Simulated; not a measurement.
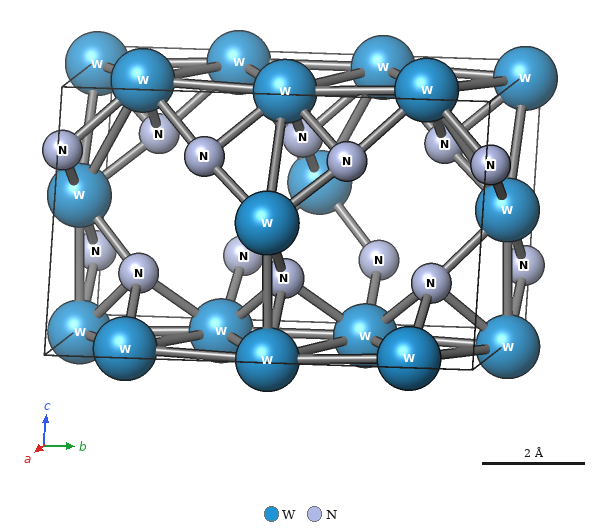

Fig. 1: The input geometry (ball-and-stick view of the cell 2 times as large as that of the calculation, set on its symmetry axes, seen slightly off an axis). Near neighbours in the crystal (not all of them lie inside the picture): W has 6 N at 2.09 to 2.13 Å and 7 W at 2.86 to 2.99 Å; W has 6 N at 2.07 to 2.09 Å and 8 W at 2.73 to 2.93 Å; W has 6 N at 1.98 to 2.11 Å and 4 W at 2.73 to 2.99 Å; N has 4 W at 1.98 to 2.13 Å.

**Single-point calculation, with input and output: W$_{2}$N$_{3}$**

System: W$_{2}$N$_{3}$ (Cm, 10 atoms in the cell).
Method: DFT r2SCAN, scalar-relativistic, plane waves, PAW, spin-polarised.

The structure derives from a Materials Project entry. Figures and captions count atoms from 1; the log counts them from 0 in places.

**The input**
```yaml
crystal:
  lattice:
    - [2.5016804927, -4.3058397411, 0.0]
    - [2.5016804927, 4.3058397411, 0.0]
    - [-1.6846897359, 0.0, 5.0804825965]
  atoms:
    - { symbol: W, position: [0.00637629, 0.6693099, 0.0090724] }
    - { symbol: W, position: [0.3225142, 0.3225142, 0.98428515] }
    - { symbol: W, position: [0.6693099, 0.00637629, 0.0090724] }
    - { symbol: W, position: [0.508161, 0.508161, 0.52139123] }
    - { symbol: "N", position: [0.90618621, 0.90618621, 0.74986495] }
    - { symbol: "N", position: [0.25501403, 0.58801598, 0.74713123] }
    - { symbol: "N", position: [0.58801598, 0.25501403, 0.74713123] }
    - { symbol: "N", position: [0.41956254, 0.73587042, 0.25056135] }
    - { symbol: "N", position: [0.09632643, 0.09632643, 0.25292869] }
    - { symbol: "N", position: [0.73587042, 0.41956254, 0.25056135] }
basis:
  ecutwfc: 500
kpoints:
  mp_grid: { grid: [4, 4, 4] }
hamiltonian:
  xc: r2scan
scf:
  occupations: { method: gaussian, width: 0.1 }
  lower_state_search: "off"
output:
  forces: true
  stress: true
  eigenvalues: true
  populations: true
magnetization:
  spin_polarized: true
```

Machine: 2 threads of Arm Neoverse V2, 24 GiB of memory available, shared host.

Launch command:
```bash
dft run input.yaml --threads 2 --pin off --max-ram 5120MiB --backend cpu --events-out ev --progress --plain --runs-dir out
```

**Output**
```
band count auto-derived: 61 (N_el = 86.0; filled up to band 43; 53 by the electrons, moments and atoms)
Engine: dft, aarch64-unknown-linux-gnu
Pseudopotentials: kind: paw
Pseudopotential: W, paw, valence charge 14, recommended cutoff 500 eV (meta_gga), W.paw
Pseudopotential: N, paw, valence charge 5, recommended cutoff 500 eV (meta_gga), N.paw
Functional definition: r2SCAN
  parameter k0 = 0.174
  parameter k1 = 0.065
  parameter a1 = 4.9479
  exchange = r2scan_x(k0 = k0, k1 = k1, a1 = a1)
  correlation = r2scan_c
Crystal: 10 atoms, lattice volume = 109.452 Å³
Basis set: ecut = 500 eV, 2753 PW (Γ), exchange–correlation on 160×160×160 points (64 copies of the dense FFT grid, shifted against one another)
Bands: 61, of which v1, the nominal top of the filled ones, is band 43 counted from 1 (42 counted from 0)
Symmetry: 2 space group operations
Space group: Cm (ITA 8), of the structure as read, at distance tolerance 4.8e-5 Å
k-points: 24 of 64 (time reversal used)
Non-local potential: W, projectors of the file, l = 0: 3, l = 1: 2, l = 2: 2, l = 3: 1
Non-local potential: N, projectors of the file, l = 0: 2, l = 1: 2, l = 2: 1
PAW form: soft (Blöchl's): semilocal exchange-correlation on the pseudo side does not see the compensation charge
PAW frozen core: W, regenerated for the run's functional (the file was generated under x = pbe(κ = 0.804, μ = 0.2195149727645171), c = pbe(β = 0.06672455060314922))
PAW frozen core: N, regenerated for the run's functional (the file was generated under x = pbe(κ = 0.804, μ = 0.2195149727645171), c = pbe(β = 0.06672455060314922))
PAW one-centre angular grid: W, 590 points (default); XC on 160 Gauss nodes
PAW one-centre angular grid: N, 302 points (default); XC on 160 Gauss nodes
Initial density: superposition of atomic densities (chi_scale 0.1, normalization cell, long waves kept (reshape's long-wave potential 0.03 eV rms))
Initial wavefunctions: pseudopotential atomic-orbital guess
Functional: x = r2scan, c = r2scan; τ floored in thin density (d = 2e-4 eV/Å³)
SCF iter   1: F=-43891.193652 eV  HF=-43907.428262 eV  |F-HF|=1.62e1  |Δ(HF+E_count)|=         —  Δρ=6.36e-2 (↑6.36e-2 ↓6.36e-2)  dr2=2.18e1  dr2_τ=6.48e-1  dr2_m=0.00e0  M=0.000 μB ∫|m|=0.000 μB  β_m=0.30  ethr=3.10e-3  ⟨swp⟩=6.0  Hψ=6124  notcnv=0  defer=31
preconditioner: auto → Kerker (q_TF=auto, 2.621 Å⁻¹)  [metal: Δε(μ)=0.041 eV  Ē_g=12.443 eV  σ=0.100 eV  W_gap=0.23  n_scr=32 (ndim 8)  ℏωp=26.1 eV  f_vac=0.001  D(μ)=0.34/eV (n_scr^D=0)]
spin=Collinear: Kerker preconditioning applied to the charge; magnetization (m = ρ↑ − ρ↓) channel mixes plain (no charge-response kernel on spin).
SCF iter   2: F=-43900.456143 eV  HF=-43904.407010 eV  |F-HF|=3.95e0  |Δ(HF+E_count)|=    3.02e0  Δρ=3.48e-2 (↑3.48e-2 ↓3.48e-2)  dr2=6.31e0  dr2_τ=9.58e-2  dr2_m=0.00e0  M=0.000 μB ∫|m|=0.000 μB  β_m=0.45  ethr=3.10e-3  ⟨swp⟩=3.0  Hψ=2676  notcnv=0  defer=280
preconditioner: auto → Resta (q_TF=auto, 2.621 Å⁻¹)  ε∞=5.7  [insulator: Δε(μ)=0.292 eV  Ē_g=12.005 eV  σ=0.100 eV  W_gap=0.96  n_scr=32 (ndim 8)  ℏωp=26.1 eV  f_vac=0.002  D(μ)=0.04/eV (n_scr^D=0)  ε∞_Penn≈5.7]
spin=Collinear: Resta preconditioning applied to the charge; magnetization (m = ρ↑ − ρ↓) channel mixes plain (no charge-response kernel on spin).
SCF iter   3: F=-43897.286811 eV  HF=-43899.517327 eV  |F-HF|=2.23e0  |Δ(HF+E_count)|=    4.89e0  Δρ=4.18e-2 (↑4.18e-2 ↓2.92e-2)  dr2=3.78e0  dr2_τ=1.94e-1  dr2_m=8.09e-1  M=3.801 μB ∫|m|=3.801 μB  ethr=3.10e-3  ⟨swp⟩=3.3  Hψ=2272  notcnv=0  defer=280
Mixer restart at iter 3: flushing history
SCF iter   4: F=-43903.487536 eV  HF=-43902.921724 eV  |F-HF|=5.66e-1  |Δ(HF+E_count)|=         —  Δρ=2.83e-2 (↑2.83e-2 ↓2.81e-2)  dr2=4.70e-1  dr2_τ=1.11e-1  dr2_m=6.42e-1  M=0.094 μB ∫|m|=0.560 μB  β_m=0.45  ethr=3.10e-3  ⟨swp⟩=3.7  Hψ=5075  notcnv=0  defer=480
SCF iter   5: F=-43903.593662 eV  HF=-43903.357861 eV  |F-HF|=2.36e-1  |Δ(HF+E_count)|=   4.36e-1  Δρ=1.68e-2 (↑1.68e-2 ↓1.66e-2)  dr2=2.11e-1  dr2_τ=3.32e-3  dr2_m=2.19e-1  M=0.071 μB ∫|m|=0.435 μB  β_m=0.73  ethr=5.46e-4  ⟨swp⟩=2.8  Hψ=4972  notcnv=0  defer=487
SCF iter   6: F=-43903.652338 eV  HF=-43903.683040 eV  |F-HF|=3.07e-2  |Δ(HF+E_count)|=   3.25e-1  Δρ=3.93e-3 (↑2.29e-3 ↓3.93e-3)  dr2=4.83e-2  dr2_τ=2.77e-3  dr2_m=3.34e-3  M=0.004 μB ∫|m|=0.171 μB  β_m=0.66  ethr=2.45e-4  ⟨swp⟩=2.0  Hψ=4999  notcnv=0  defer=487
SCF iter   7: F=-43903.683390 eV  HF=-43903.681602 eV  |F-HF|=1.79e-3  |Δ(HF+E_count)|=   1.44e-3  Δρ=1.83e-3 (↑1.83e-3 ↓1.34e-3)  dr2=4.41e-3  dr2_τ=1.20e-4  dr2_m=1.91e-3  M=0.002 μB ∫|m|=0.122 μB  β_m=0.83  ethr=5.61e-5  ⟨swp⟩=2.1  Hψ=3709  notcnv=0  defer=487
SCF iter   8: F=-43903.685854 eV  HF=-43903.685861 eV  |F-HF|=6.66e-6  |Δ(HF+E_count)|=   4.26e-3  Δρ=4.44e-4 (↑3.53e-4 ↓4.44e-4)  dr2=3.40e-4  dr2_τ=1.60e-5  dr2_m=9.88e-5  M=0.000 μB ∫|m|=0.028 μB  β_m=0.88  ethr=5.12e-6  ⟨swp⟩=2.0  Hψ=4714  notcnv=0  defer=487
Mixer restart at iter 8: flushing history
SCF iter   9: F=-43903.685950 eV  HF=-43903.686111 eV  |F-HF|=1.61e-4  |Δ(HF+E_count)|=         —  Δρ=1.89e-4 (↑1.89e-4 ↓1.89e-4)  dr2=2.01e-4  dr2_τ=7.21e-6  dr2_m=0.00e0  M=0.000 μB ∫|m|=0.000 μB  β_m=0.88  ethr=3.96e-7  ⟨swp⟩=4.1  Hψ=3515  notcnv=0  defer=202
SCF iter  10: F=-43903.685950 eV  HF=-43903.686114 eV  |F-HF|=1.63e-4  |Δ(HF+E_count)|=   2.54e-6  Δρ=1.83e-4 (↑1.83e-4 ↓1.83e-4)  dr2=1.89e-4  dr2_τ=7.01e-6  dr2_m=0.00e0  M=0.000 μB ∫|m|=0.000 μB  β_m=0.67  ethr=2.34e-7  ⟨swp⟩=2.0  Hψ=2435  notcnv=0  defer=202
SCF iter  11: F=-43903.686083 eV  HF=-43903.686082 eV  |F-HF|=8.39e-7  |Δ(HF+E_count)|=   3.19e-5  Δρ=2.01e-5 (↑2.01e-5 ↓2.01e-5)  dr2=2.12e-6  dr2_τ=2.25e-8  dr2_m=0.00e0  M=0.000 μB ∫|m|=0.000 μB  β_m=0.84  ethr=2.20e-7  ⟨swp⟩=2.0  Hψ=1888  notcnv=0  defer=202
SCF iter  12: F=-43903.686088 eV  HF=-43903.686089 eV  |F-HF|=6.69e-7  |Δ(HF+E_count)|=   7.07e-6  Δρ=8.65e-6 (↑8.65e-6 ↓8.65e-6)  dr2=8.09e-7  dr2_τ=3.42e-8  dr2_m=0.00e0  M=0.000 μB ∫|m|=0.000 μB  β_m=0.67  ethr=2.46e-9  ⟨swp⟩=2.0  Hψ=1834  notcnv=0  defer=202
SCF iter  13: F=-43903.686089 eV  HF=-43903.686089 eV  |F-HF|=6.26e-9  |Δ(HF+E_count)|=   9.85e-8  Δρ=2.35e-6 (↑2.35e-6 ↓2.35e-6)  dr2=2.54e-8  dr2_τ=3.99e-10  dr2_m=0.00e0  M=0.000 μB ∫|m|=0.000 μB  ethr=1.16e-10  ⟨swp⟩=11.8  Hψ=7535  notcnv=0
SCF 1 converged in 13 iterations: F = -43903.686089 eV  dr2 = 2.54e-8
  greatest PAW one-centre occupation: 0.999 electrons in one spin orbital (limit 2), on the W atom at site 3 (counted from 0), in its partial waves of l = 0
```

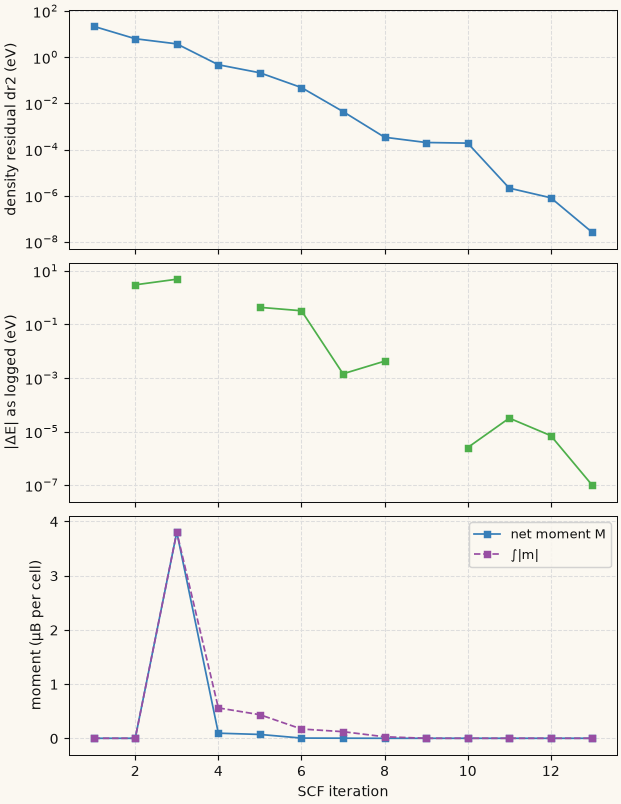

Fig. 2: Convergence of the self-consistent field: density residual dr2, size of the energy change and magnetic moment against the SCF iteration. The residual falls at every step. The net moment starts and ends at 0.0 μB per cell, with excursions between 0.0 and 3.8 on the way, and ∫|m| falls to zero.

```
SCF converged after 13 iterations
Magnetization: 0.0000 μB (43.0000 up, 43.0000 down)
Absolute magnetization: 0.0000 μB (∫|ρ↑−ρ↓|)
Spin contamination: 0.0000 ħ² per cell (⟨S²⟩ above its minimum at these occupations)
Per-site moments (μB) at R_I (Å): [(0.0, 0.8615448523383786), (0.0, 0.8522027146496349), (0.0, 0.8615448523383786), (0.0, 0.8175808234766337), (0.0, 0.8175808234766337), (0.0, 0.8284525170323219), (0.0, 0.8284525170323219), (0.0, 0.8615448523383786), (0.0, 0.862581628795857), (0.0, 0.8615448523383786)]
Free energy (F): -43903.686089 eV
Harris-Foulkes:  -43903.686089 eV  (|F-HF|=6.26e-9)
Internal energy: -43903.685827 eV  (E = F + TS)
E sigma→0 (E₀):  -43903.685958 eV
Entropy (-TS):   -0.000262 eV (-0.026 meV/atom)
Fermi energy:    16.699477 eV
--- Per-component energies (eV) ---
  E_band       = -580.340553
  E_kinetic    = 2591.770705
  E_local      = -4848.833443  (includes V_loc(G=0)·N_el)
  E_nonlocal   = 268.443351
  E_hartree    = 1759.614306
  E_xc         = -1355.330109
  E_vxc        = -1547.495940  (∫ρ·V_xc dr)
  E_paw        = -35142.181048  (= ΣΔE_a)
  E_vpaw       = -645.813740  (= ΣTr[D̂ρ^β])
  E_aug_tail   = -0.000059  (compensation charges beyond the density's cutoff)
  E_vtau       = 82.366955  (kinetic-family band-sum trace: ∫τ·v_τ [+ j·A + Jᵃ·Aᵃ] dr)
  E_ewald      = -7174.640348
  E_core_change = -2.529183  (= ΣΔE_core)
  E_smearing   = -0.000262  (= −TS)
  E_closure    = 0.000000  (closes the sum)
  Σ components = -43903.686089   (vs F -43903.686089, Δ=0.00e0)
--- Forces (eV/Å), atoms counted from 1 ---
  atom   1  W     -0.00210244     0.02300612    -0.02709704
  atom   2  W      0.01298056     0.00000000     0.06131117
  atom   3  W     -0.00210244    -0.02300612    -0.02709704
  atom   4  W      0.00315482     0.00000000     0.03741460
  atom   5  N     -0.07034581     0.00000000     0.12067102
  atom   6  N      0.03307128    -0.09494106     0.10285614
  atom   7  N      0.03307128     0.09494106     0.10285614
  atom   8  N     -0.02052534    -0.04297296    -0.12650631
  atom   9  N      0.03332640     0.00000000    -0.11783590
  atom  10  N     -0.02052534     0.04297296    -0.12650631
  max |Σ_I F_I| component: 6.65e-5 eV/Å
--- Stress (GPa, compression-positive) ---
       -2.530670       0.000000      -0.029566
        0.000000      -2.635942       0.000000
       -0.029566       0.000000      -2.690215
  P = ⅓ Tr σ = -2.6189 GPa (-26.189 kbar)
--- Band table (eV; the first three rows and the last of 48) ---
  k-point 0 ↑: bands = ["-61.5596", "-60.4217", "-60.3544", "-60.2925", "-25.3938", "-25.0679", "-25.0609", "-24.3598", "-24.3350", "-24.2546", "-24.2282", "-24.0592", "-23.9164", "-23.8983", "-23.6390", "-23.6170", "-2.1820", "0.0083", "0.0996", "0.8123", "0.8887", "1.1474", "7.2909", "8.3699", "8.7590", "8.8276", "9.6585", "9.8888", "10.6173", "10.8535", "10.9048", "11.5253", "11.5859", "11.7542", "11.8301", "12.9421", "13.0507", "13.2413", "13.6227", "14.5719", "15.3326", "15.3901", "15.6400", "17.2511", "17.5590", "18.0948", "18.2678", "19.0822", "19.2968", "19.3436", "19.5336", "19.6629", "21.0169", "21.4106", "21.4937", "21.8861", "22.2721", "22.5564", "22.7907", "24.1506", "24.3357"]
  k-point 1 ↑: bands = ["-61.5594", "-60.4218", "-60.3544", "-60.2926", "-25.3539", "-25.0720", "-25.0570", "-24.3550", "-24.3388", "-24.2555", "-24.2335", "-24.1011", "-23.9172", "-23.8980", "-23.6385", "-23.6171", "-1.8951", "0.0207", "0.0711", "0.6100", "0.8534", "0.8648", "7.9065", "8.3094", "8.7725", "9.4099", "9.5488", "9.8883", "10.1231", "10.2676", "11.2536", "11.4530", "11.7896", "11.9898", "12.3888", "12.6368", "12.9627", "13.1065", "13.3348", "13.5927", "15.3679", "15.5485", "16.4577", "17.2630", "17.2640", "18.1140", "18.2574", "18.7496", "18.9464", "18.9497", "19.9557", "19.9748", "21.3046", "21.4235", "21.4711", "22.1517", "22.2232", "22.6498", "22.6548", "24.1213", "24.2944"]
  k-point 2 ↑: bands = ["-61.5591", "-60.4219", "-60.3544", "-60.2928", "-25.3100", "-25.0775", "-25.0531", "-24.3504", "-24.3428", "-24.2563", "-24.2417", "-24.1420", "-23.9183", "-23.8978", "-23.6380", "-23.6171", "-1.4588", "-0.0592", "-0.0262", "0.1415", "0.8107", "0.9043", "8.2406", "8.7118", "8.8130", "9.3064", "9.3677", "10.1013", "10.2476", "10.6137", "11.2369", "11.5050", "11.6708", "11.7159", "11.9729", "12.2486", "12.9450", "13.0573", "13.3050", "13.5853", "15.4427", "15.5024", "16.8380", "17.1941", "17.3933", "17.8576", "18.2526", "18.5277", "18.6417", "18.6859", "20.2014", "20.2712", "21.3176", "21.6385", "21.7459", "21.9744", "22.2680", "22.5735", "22.7642", "24.0252", "24.3157"]
  k-point 23 ↓: bands = ["-61.5591", "-60.3925", "-60.3726", "-60.3043", "-25.3180", "-25.0802", "-25.0576", "-24.5674", "-24.2096", "-24.1888", "-24.0623", "-23.9975", "-23.9186", "-23.8217", "-23.8198", "-23.8089", "-0.5737", "-0.4205", "-0.0889", "0.0698", "0.6006", "0.6570", "8.0273", "8.7122", "9.4001", "9.5222", "9.6095", "9.9043", "10.3881", "10.6156", "10.9141", "11.2797", "11.2918", "11.4483", "11.5021", "12.8511", "12.9614", "13.2372", "13.5785", "13.5887", "14.5392", "14.7734", "15.0066", "17.6719", "17.9020", "18.2256", "19.2202", "19.6386", "19.9101", "20.0627", "20.1398", "20.2890", "20.4541", "20.6758", "21.4216", "21.6374", "22.0345", "22.5087", "23.0754", "23.8216", "25.9490"]
--- Löwdin populations: 10 sites ---
  site symbol       q [e]    m [muB]
     0      W     12.9566     0.0000
     1      W     12.9934     0.0000
     2      W     12.9566     0.0000
     3      W     12.5359     0.0000
     4      N      5.6531     0.0000
     5      N      5.6582     0.0000
     6      N      5.6582     0.0000
     7      N      5.7067     0.0000
     8      N      5.7143     0.0000
     9      N      5.7067     0.0000
  spilling = 0.005355 (of n_electrons = 86.000000)
```

**File populations.tsv**
```
# site	symbol	l	j	q_up	q_dn
# orbitals = lowdin
# n_electrons = 86.000000
# spilling = 0.005355
0	W	0_5S	-	0.982382	0.982382
0	W	0_6S	-	0.254127	0.254127
0	W	1_5P	-	2.993750	2.993750
0	W	2_5D	-	2.248020	2.248020
1	W	0_5S	-	0.980276	0.980276
1	W	0_6S	-	0.253604	0.253604
1	W	1_5P	-	2.993907	2.993907
1	W	2_5D	-	2.268907	2.268907
2	W	0_5S	-	0.982382	0.982382
2	W	0_6S	-	0.254127	0.254127
2	W	1_5P	-	2.993750	2.993750
2	W	2_5D	-	2.248020	2.248020
3	W	0_5S	-	0.981403	0.981403
3	W	0_6S	-	0.258456	0.258456
3	W	1_5P	-	2.991337	2.991337
3	W	2_5D	-	2.036765	2.036765
4	N	0_2S	-	0.784746	0.784746
4	N	1_2P	-	2.041802	2.041802
5	N	0_2S	-	0.792349	0.792349
5	N	1_2P	-	2.036735	2.036735
6	N	0_2S	-	0.792349	0.792349
6	N	1_2P	-	2.036735	2.036735
7	N	0_2S	-	0.791629	0.791629
7	N	1_2P	-	2.061710	2.061710
8	N	0_2S	-	0.794701	0.794701
8	N	1_2P	-	2.062428	2.062428
9	N	0_2S	-	0.791629	0.791629
9	N	1_2P	-	2.061710	2.061710
```

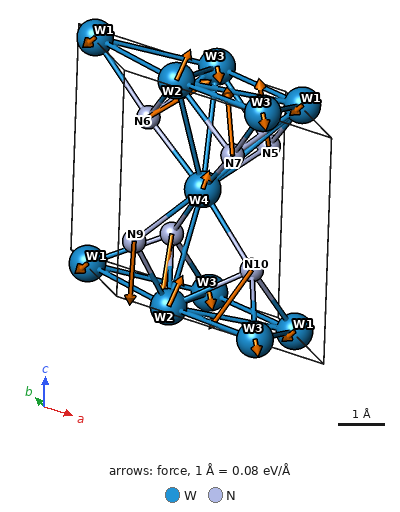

Fig. 3: Forces on the atoms as orange arrows (ball-and-stick view of the cell of the calculation, seen slightly off an axis; atoms are numbered from 1 in the order of the input). The largest act on N5, N6, N7 (0.14 eV/Å); N8, N10 (0.14 eV/Å); N9 (0.12 eV/Å); W2 (0.06 eV/Å). The geometry is not a stationary point of this energy.

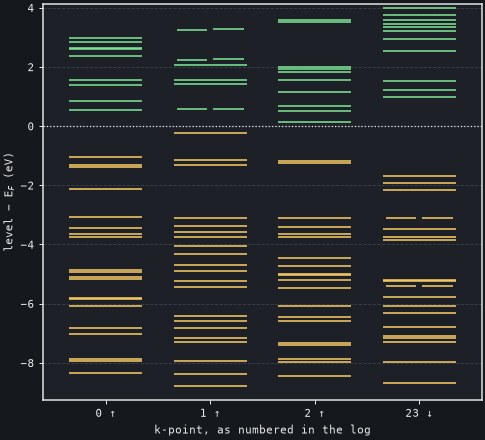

Fig. 4: Kohn–Sham levels near the Fermi level (dotted) at the few k-points that the log prints; levels within 0.02 eV of each other stand side by side. The system is metallic on the full mesh.

**Key numbers**

```tsv
quantity	value
outcome	converged
space group (tolerance 0.01 Å)	Cm (8)
electrons treated	86
free energy	−43903.6861 eV
Fermi energy	16.699 eV
gap on the k-point mesh	none (metallic)
net moment of the cell	0.00 μB
integrated absolute moment	0.00 μB
pressure	−2.62 GPa
largest force (length of the vector)	0.144 eV/Å
wall time	39 s (CPU time 76 s)
peak memory	0.73 GiB
```

The electronic state found may not be the lowest one. The program warns: spin is on but no starting moments are given; the state was not tested for a lower one. Spin–orbit coupling is left out, which matters for W.
